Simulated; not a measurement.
# Which phonons of LaRh₃B₂ the electrons damp

LaRh₃B₂, hexagonal, space group P6/mmm (No. 191), with a = 5.438 Å and c = 3.127 Å. Computed with PBEsol: phonons by linear response on 3 × 3 × 4 wavevectors and couplings interpolated to a 12 × 12 × 16 mesh, at the computed lattice constants. The area of each dot shows the half width of that phonon.

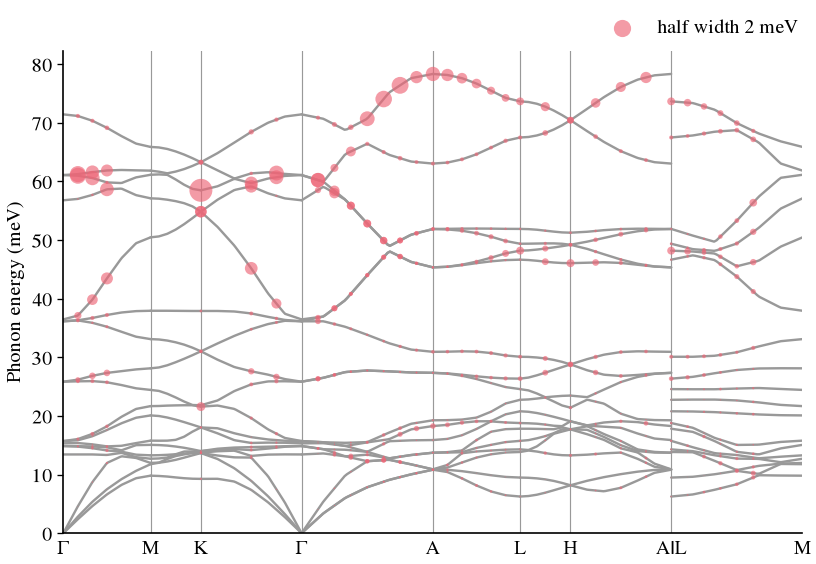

Phonons decay into electron–hole pairs, which gives them a width. The largest half width on these lines is 3.6 meV, for a phonon of 58.5 meV at K. Dots stand at the 31 wavevectors for which widths are at hand; bare stretches of the lines say nothing on damping. Summed over the whole zone the coupling constant is λ = 0.80. Halving the mesh of the coupling within this run changes λ by 3 %, so it is settled no better than that.

Cost of the run (DFPT phonons and electron-phonon coupling, PBEsol, LaB2Rh3, 6 atoms, k-mesh 9×9×12, cutoff 420 eV, q-mesh 3×3×4, dense mesh 12×12×16): 2.1 min of wall time on 1 × NVIDIA GB200 with 16 threads of Arm Neoverse V2, shared host.
